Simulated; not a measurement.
**NO3−: geometry and vibrations**

Aim: relax NO3− from a cheap starting geometry, check the end point by its vibrations and derive ideal-gas thermochemistry, and look at its orbitals and charge.

Program: an electronic-structure code, Gaussian basis. Level of theory: RKS PBE0-D4/def2-TZVPD. These are calculated values, not measurements.

Plan: relaxation at PBE-D4/def2-SVPD; relaxation at PBE0-D4/def2-TZVPD; harmonic vibrations at the same level; a single point in def2-TZVPPD for the fields.

**What was measured.**

Infrared spectroscopy of nitrate enclosed in a cationic sodium tert-butoxide cage, [Na₁₃(OtBu)₁₂]⁺, gives the antisymmetric stretch at 1401 cm⁻¹ and the out-of-plane bend at 834 cm⁻¹ [2]. With ¹⁵N these bands move down to 1369 and 815 cm⁻¹, which confirms their origin [2]. The shifts of 32 and 19 cm⁻¹ test the calculated motion of nitrogen in each mode.

Infrared spectra of UV-photolysed ices, NH₃/O₂ and a water-poor H₂O/CO₂/NH₃/O₂ mixture, show two strong nitrate bands at 1385 and 1335 cm⁻¹ once heating to 160 K has driven off the ammonia; they almost vanish in water-dominated ices [1]. In the free, trigonal planar ion the antisymmetric stretch is doubly degenerate, so the pair probably reflects a degeneracy lifted by the surroundings. A calculation on the isolated ion gives one frequency here, not two.

Raman spectroscopy of the caged ion places the symmetric stretch at 1076 cm⁻¹, unchanged by ¹⁵N [2], as expected for a mode in which nitrogen stays at rest.

All these are observed fundamentals of an ion in contact with its neighbours. Anharmonicity puts the harmonic frequencies of the stretches higher, by roughly 1 to 3%.

Sources

[1] "Origin of the 6.85 micron band near young stellar objects: The ammonium ion (NH4+) revisited" (2002, arXiv:astro-ph/0212230)
[2] "Endohedral Mixed Aggregates: Sodium Alkoxide Cages with Organic or Inorganic Central Anions and Variable Hull" (2021, doi:10.1002/chem.202100912)

Compared below:

“Efficient tandem electroreduction of nitrate into ammonia through coupling Cu single atoms with adjacent Co3O4”, 2024, pmc:11059385 reports, for a solution of NO3- at 300 K: vibrational band 1049 cm⁻¹; vibrational band 1382 cm⁻¹.

The runs below are set against these values where they give the same quantity.

### 1 Starting geometry

4 atoms, charge -1, spin multiplicity 1.

Atoms are counted from 1 here; the program's logs count them from 0.

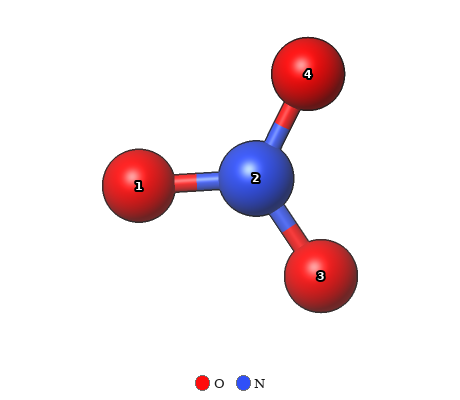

As it starts; oxygen red, nitrogen blue; atoms are numbered from 1 in the order of the file.

The start is a force-field geometry with small random shifts, so a cheaper pass at PBE-D4/def2-SVPD comes first.

### 2 Optimising with PBE-D4/def2-SVPD (cheap first pass)

in.yaml

```yaml
crystal:
  periodic: [false, false, false]
  atoms:
    - {symbol: O, position_ang: [0.295750, 0.520330, 1.080370]}
    - {symbol: N, position_ang: [-0.005970, -0.003400, 0.003140]}
    - {symbol: O, position_ang: [0.467940, -1.101740, -0.303400]}
    - {symbol: O, position_ang: [-0.757710, 0.584820, -0.780120]}
basis:
  gaussian: {orbitals: def2-SVPD}
total_charge: -1
hamiltonian: {xc: pbe, dispersion: d4}
relax: {f_tol: 0.03, max_steps: 200}
```

Launch:

```sh
> dft run in.yaml --threads 4 --pin off --events-out ev --progress --plain --max-ram 10444MiB
```

The program printed, cut to the lines that bear on the results:

```text
Functional definition: PBE
  name "PBE"
  cite "Perdew, Burke & Ernzerhof, Phys. Rev. Lett. 77, 3865 (1996) doi:10.1103/PhysRevLett.77.3865"
  parent pbe
[...]
730 factors; their error is unknown
[...]
mean field -7617.03046441 eV, -279.9207065583 hartree, gradient 5.7e-5 eV, S^2 0.000000; 0 other end points of the search recorded, 0 dependent functions left out
[...]
reference -7617.03049837 eV, -279.9207078062 hartree; 16, 16 occupied and 73, 73 virtual orbitals, 730 factors
relax step   1: F+E_penalty+E_count = -7617.08988310 eV  Δ(F+E_penalty+E_count) = +0.000e0 eV  max|allowed force component| = 2.200e0 eV/Å  Δτ_max = 0.0000 Å  (26 SCF iters, accepted)
[...]
relax step   3: F+E_penalty+E_count = -7617.20269827 eV  Δ(F+E_penalty+E_count) = -9.806e-2 eV  max|allowed force component| = 1.692e-1 eV/Å  Δτ_max = 0.0682 Å  (36 SCF iters, accepted)
[...]
relax step   4: F+E_penalty+E_count = -7617.20457585 eV  Δ(F+E_penalty+E_count) = -1.878e-3 eV  max|allowed force component| = 2.346e-3 eV/Å  Δτ_max = 0.0060 Å  (31 SCF iters, accepted)
730 factors; their error is unknown
mean field -7617.14545636 eV, -279.9249324348 hartree, gradient 8.6e-6 eV, S^2 0.000000; 1 other end points of the search recorded, 0 dependent functions left out
[...]
reference -7617.14549049 eV, -279.9249336888 hartree; 16, 16 occupied and 73, 73 virtual orbitals, 730 factors
Total energy: -7617.20460998 eV, -279.9271062899 hartree
Atom 0 at     0.301512     0.532844     1.109881 Å, force    -0.001107    -0.001079    -0.002346 eV/Å
Atom 1 at    -0.000035    -0.000011    -0.000016 Å, force     0.002091     0.000690     0.002125 eV/Å
Atom 2 at     0.478346    -1.132045    -0.310241 Å, force    -0.000656     0.000464     0.000094 eV/Å
Atom 3 at    -0.779813     0.599223    -0.799634 Å, force    -0.000329    -0.000076     0.000127 eV/Å
Dipole moment:    -0.000053    -0.000019    -0.000093 e Å
```

It took 2.4 s on 4 threads of Arm Neoverse V1, shared host.

Along the way:

```tsv
step	energy from step 1 (eV)	largest force component (eV/Å)
1	0.0000	2.2003
2	-0.0148	1.7042
3	-0.1128	0.1692
4	-0.1147	0.0023
```

Close pairs (by a distance rule), those that changed most:

```tsv
bond	before (Å)	after (Å)	change (Å)
N2–O4	1.235	1.267	+0.033
N2–O3	1.235	1.268	+0.033
O1–N2	1.235	1.268	+0.032
```

### 3 Optimising with PBE0-D4/def2-TZVPD

in.yaml

```yaml
crystal:
  periodic: [false, false, false]
  atoms:
    - {symbol: O, position_ang: [0.301512, 0.532844, 1.109881]}
    - {symbol: N, position_ang: [-0.000035, -0.000011, -0.000016]}
    - {symbol: O, position_ang: [0.478346, -1.132045, -0.310241]}
    - {symbol: O, position_ang: [-0.779813, 0.599223, -0.799634]}
basis:
  gaussian: {orbitals: def2-TZVPD}
total_charge: -1
hamiltonian: {xc: pbe0, dispersion: d4}
relax: {f_tol: 0.005, max_steps: 150}
```

Same command.

The program printed, cut to the lines that bear on the results:

```text
Functional definition: PBE0
  name "PBE0"
  cite "Adamo & Barone, J. Chem. Phys. 110, 6158 (1999) doi:10.1063/1.478522"
  cite "Perdew, Burke & Ernzerhof, Phys. Rev. Lett. 77, 3865 (1996) doi:10.1103/PhysRevLett.77.3865"
  parent pbe
[...]
731 factors; their error is unknown
[...]
mean field -7624.60144225 eV, -280.1989348622 hartree, gradient 2.6e-5 eV, S^2 0.000000; 0 other end points of the search recorded, 0 dependent functions left out
[...]
reference -7624.60147777 eV, -280.1989361675 hartree; 16, 16 occupied and 141, 141 virtual orbitals, 731 factors
relax step   1: F+E_penalty+E_count = -7624.64945777 eV  Δ(F+E_penalty+E_count) = +0.000e0 eV  max|allowed force component| = 1.269e0 eV/Å  Δτ_max = 0.0000 Å  (28 SCF iters, accepted)
[...]
relax step   4: F+E_penalty+E_count = -7624.69528022 eV  Δ(F+E_penalty+E_count) = -3.457e-6 eV  max|allowed force component| = 1.945e-2 eV/Å  Δτ_max = 0.0006 Å  (34 SCF iters, accepted)
[...]
relax step   5: F+E_penalty+E_count = -7624.69528993 eV  Δ(F+E_penalty+E_count) = -9.715e-6 eV  max|allowed force component| = 1.726e-4 eV/Å  Δτ_max = 0.0003 Å  (34 SCF iters, accepted)
731 factors; their error is unknown
[...]
mean field -7624.64714705 eV, -280.2006144826 hartree, gradient 1.4e-5 eV, S^2 0.000000; 1 other end points of the search recorded, 0 dependent functions left out
[...]
reference -7624.64718237 eV, -280.2006157806 hartree; 16, 16 occupied and 141, 141 virtual orbitals, 731 factors
Total energy: -7624.69532525 eV, -280.2023849989 hartree
Atom 0 at     0.296511     0.524031     1.091525 Å, force     0.000053     0.000021    -0.000050 eV/Å
Atom 1 at     0.000007     0.000005    -0.000004 Å, force    -0.000173    -0.000096     0.000090 eV/Å
Atom 2 at     0.470435    -1.113351    -0.305113 Å, force     0.000052     0.000049    -0.000022 eV/Å
Atom 3 at    -0.766943     0.589326    -0.786418 Å, force     0.000068     0.000025    -0.000018 eV/Å
Dipole moment:     0.000002     0.000002     0.000002 e Å
```

It took 6.5 s on 4 threads of Arm Neoverse V1, shared host.

Along the way:

```tsv
step	energy from step 1 (eV)	largest force component (eV/Å)
1	0.0000	1.2692
2	-0.0412	0.4205
3	-0.0458	0.0226
4	-0.0458	0.0195
5	-0.0458	0.0002
```

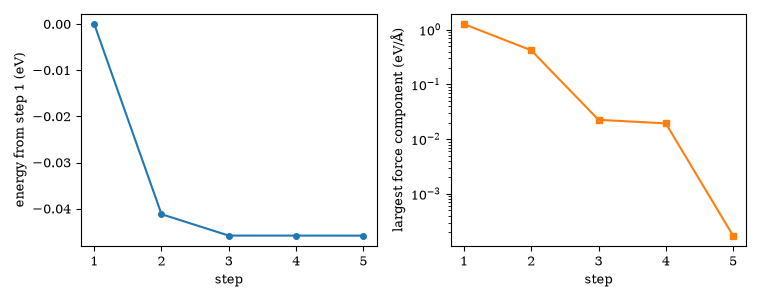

Energy and largest force along the relaxation.

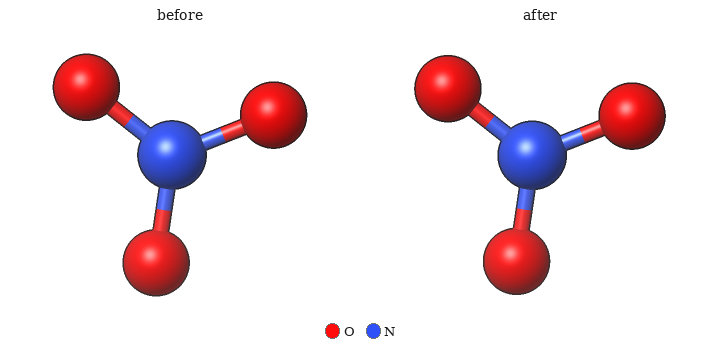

Before and after, at one scale.

Distances of close pairs at the start and the end, largest changes first:

```tsv
bond	before (Å)	after (Å)	change (Å)
O1–N2	1.268	1.247	-0.021
N2–O3	1.268	1.247	-0.021
N2–O4	1.267	1.247	-0.021
```

Mulliken charges at the end point, from the run's report:

```tsv
atom	value (e)
O1	-0.60
N2	0.81
O3	-0.60
O4	-0.60
```

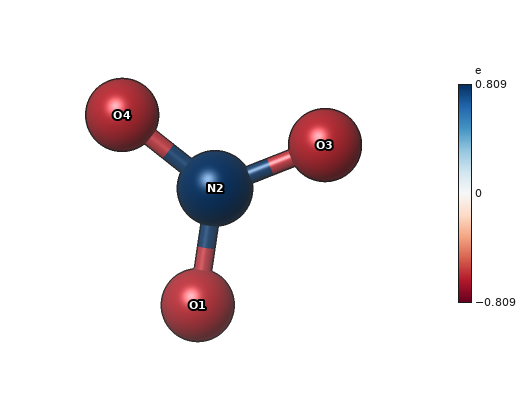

Mulliken charges at the end point, from the run's report, as colours on the atoms.

### 4 Force constants and modes

in.yaml

```yaml
crystal:
  periodic: [false, false, false]
  atoms:
    - {symbol: O, position_ang: [0.296511, 0.524031, 1.091525]}
    - {symbol: N, position_ang: [0.000007, 0.000005, -0.000004]}
    - {symbol: O, position_ang: [0.470435, -1.113351, -0.305113]}
    - {symbol: O, position_ang: [-0.766943, 0.589326, -0.786418]}
basis:
  gaussian: {orbitals: def2-TZVPD}
total_charge: -1
hamiltonian: {xc: pbe0, dispersion: d4}
phonons: {temperatures: {t_min: 298.15, t_max: 900, t_step: 200}}
```

Same command.

The program printed, cut to the lines that bear on the results:

```text
Functional definition: PBE0
  name "PBE0"
  cite "Adamo & Barone, J. Chem. Phys. 110, 6158 (1999) doi:10.1063/1.478522"
  cite "Perdew, Burke & Ernzerhof, Phys. Rev. Lett. 77, 3865 (1996) doi:10.1103/PhysRevLett.77.3865"
  parent pbe
[...]
731 factors; their error is unknown
[...]
mean field -7624.64714705 eV, -280.2006144826 hartree, gradient 2.2e-5 eV, S^2 0.000000; 0 other end points of the search recorded, 0 dependent functions left out
[...]
reference -7624.64718237 eV, -280.2006157806 hartree; 16, 16 occupied and 141, 141 virtual orbitals, 731 factors
[...]
731 factors; their error is unknown
mean field -7624.64711832 eV, -280.2006134269 hartree, gradient 1.1e-6 eV, S^2 0.000000; 0 other end points of the search recorded, 0 dependent functions left out
[...]
reference -7624.64715364 eV, -280.2006147250 hartree; 16, 16 occupied and 141, 141 virtual orbitals, 731 factors
[...]
reference -7624.64712343 eV, -280.2006136146 hartree; 16, 16 occupied and 141, 141 virtual orbitals, 731 factors
[...]
731 factors; their error is unknown
mean field -7624.64709213 eV, -280.2006124645 hartree, gradient 1.1e-6 eV, S^2 0.000000; 0 other end points of the search recorded, 0 dependent functions left out
[...]
reference -7624.64712746 eV, -280.2006137626 hartree; 16, 16 occupied and 141, 141 virtual orbitals, 731 factors
Total energy: -7624.69532525 eV, -280.2023849989 hartree
Atom 0 at     0.296511     0.524031     1.091525 Å, force     0.000069     0.000031    -0.000005 eV/Å
Atom 1 at     0.000007     0.000005    -0.000004 Å, force    -0.000263    -0.000019    -0.000010 eV/Å
Atom 2 at     0.470435    -1.113351    -0.305113 Å, force     0.000071     0.000009    -0.000024 eV/Å
Atom 3 at    -0.766943     0.589326    -0.786418 Å, force     0.000123    -0.000021     0.000039 eV/Å
Dipole moment:     0.000003    -0.000000     0.000001 e Å
Vibrations: 729.86 729.88 874.00 1116.13 1448.35 1448.38 cm⁻¹, zero-point energy 0.393439 eV
```

It took 12 s on 4 threads of Arm Neoverse V1, shared host.

Motions are named by where the mode's potential energy lies. Wavenumbers, unscaled:

```tsv
mode	cm⁻¹	motion
1	730	bend
2	730	bend
3	874	out-of-plane bend
4	1116	N–O stretch
5	1448	N–O stretch
6	1448	N–O stretch
```

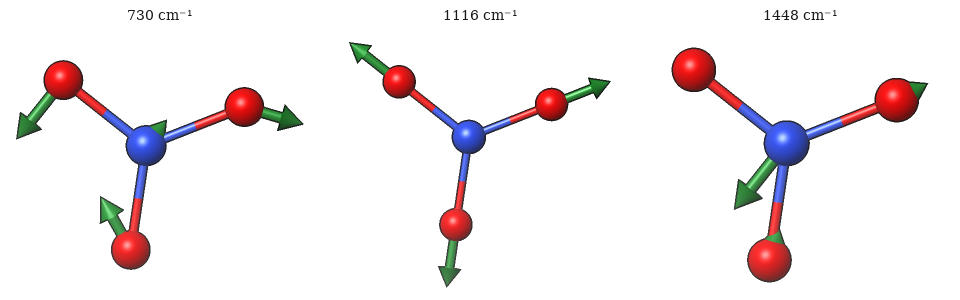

How the atoms move in 3 of the modes.

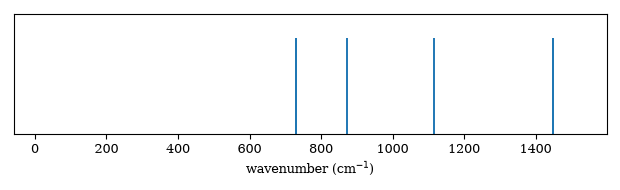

The harmonic wavenumbers as sticks (no intensities were computed).

From these modes and the moments of inertia (298.15 K, 1 bar, symmetry number 6):

```tsv
term	value
zero-point energy	38.0 kJ/mol
H(298) − E	48.7 kJ/mol
entropy, translation	160.3 J/(mol K)
entropy, rotation	81.6 J/(mol K)
entropy, vibration	3.3 J/(mol K)
entropy, total	245.3 J/(mol K)
```

### 5 A single point for the fields

Changes to in.yaml since step 4:

```diff
@@ -8,5 +8,5 @@
 basis:
-  gaussian: {orbitals: def2-TZVPD}
+  gaussian: {orbitals: "def2-TZVPPD.json"}
 total_charge: -1
 hamiltonian: {xc: pbe0, dispersion: d4}
-phonons: {temperatures: {t_min: 298.15, t_max: 900, t_step: 200}}
+output: {orbitals: {seedname: orbitals}}
```

Launched as before.

The program printed:

```text
Functional definition: PBE0
  name "PBE0"
  cite "Adamo & Barone, J. Chem. Phys. 110, 6158 (1999) doi:10.1063/1.478522"
  cite "Perdew, Burke & Ernzerhof, Phys. Rev. Lett. 77, 3865 (1996) doi:10.1103/PhysRevLett.77.3865"
  parent pbe
  parameter a = 0.25
  parameter kappa = 0.804
  parameter beta = 0.06672455060314922
  exchange = (1 - a)*pbe_x(kappa = kappa, mu = beta*pi^2/3) + a*exact_x
  correlation = pbe_c(beta = beta)
731 factors; their error is unknown
mean field evaluation 1: about -7619.0194 eV, gradient 5.9e1 eV
mean field evaluation 2: about -7607.9028 eV, gradient 1.1e2 eV
mean field evaluation 4: about -7624.6100 eV, gradient 9.7e-1 eV
mean field evaluation 8: about -7624.6471 eV, gradient 2.6e-2 eV
mean field evaluation 16: about -7624.6471 eV, gradient 1.0e-5 eV
mean field -7624.64714738 eV, -280.2006144949 hartree, gradient 1.0e-5 eV, S^2 0.000000; 0 other end points of the search recorded, 0 dependent functions left out
reference -7624.64718271 eV, -280.2006157929 hartree; 16, 16 occupied and 141, 141 virtual orbitals, 731 factors
Total energy: -7624.69532559 eV, -280.2023850112 hartree
```

It took 0.85 s on 4 threads of Arm Neoverse V1, shared host.

The fields below are evaluated on a grid from the run's orbitals.

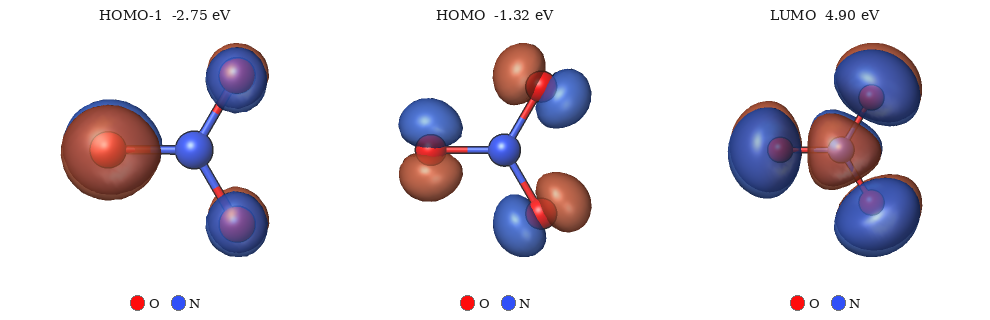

Frontier orbitals at PBE0-D4/def2-TZVPPD; each surface holds 70 % of the orbital's density, blue and red mark the sign.

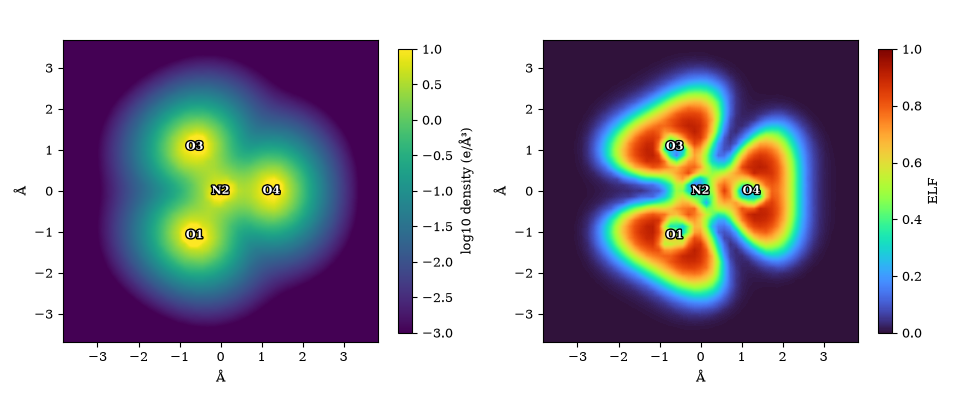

Density (left) and ELF (right) in a plane through or near 4 of the atoms.

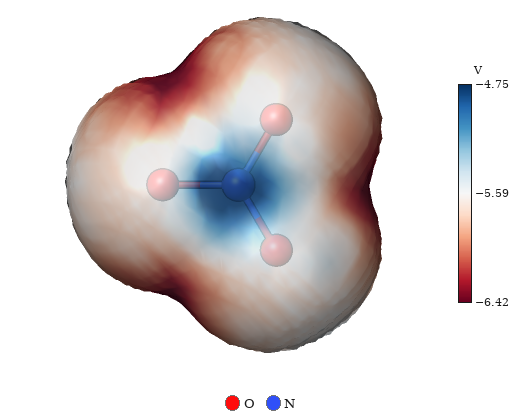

The potential that a unit positive charge feels on the 0.002 e/bohr³ surface, from the 1st to the 99th percentile, from -6.42 V near O4 to -4.75 V near N2.

### 6 Outcome

| quantity | value |
| --- | --- |
| point group | D3h |
| steps | 4 + 5 |
| shift from the start (rms) | 0.011 Å |
| total energy | -7624.6953 eV |
| dispersion term | -48 meV |
| lowest, highest wavenumber | 730, 1448 cm⁻¹ |
| zero-point energy | 38.0 kJ/mol |
| entropy at 298.15 K | 245.3 J/(mol K) |
| HOMO, LUMO | -1.32, 4.90 eV |

What this shows: The relaxed geometry lies 0.011 Å (rms) from the start; the bond that changed most is N2–O4, from 1.235 to 1.247 Å. No mode is imaginary: a true minimum at this level. The stiffest mode, 1448 cm⁻¹, is an N–O stretch. The largest Mulliken charge, +0.81 e, sits on N2. The HOMO lies mostly on O1, O3, O4 about 33 % each and the LUMO on N2 35 %; O1, O3, O4 about 22 % each.

Measured bands beside the harmonic value that lies nearest after scaling by 0.96 (printed unscaled): 1049 cm⁻¹ (300 K; molecule solution; “Efficient tandem electroreduction of nitrate into ammonia through coupling Cu single atoms with adjacent Co3O4”, 2024, pmc:11059385), calculated 1116 cm⁻¹; 1382 cm⁻¹ (300 K; molecule solution; “Efficient tandem electroreduction of nitrate into ammonia through coupling Cu single atoms with adjacent Co3O4”, 2024, pmc:11059385), calculated 1448 cm⁻¹. The calculated values lie +4.8 to +6.4 % away; anharmonicity is left out, and bands are matched by nearness alone, so a match can be wrong and a large miss can look smaller than it is. Of 3 measured bands 2 are shown: one to each calculated mode, the highest modes.
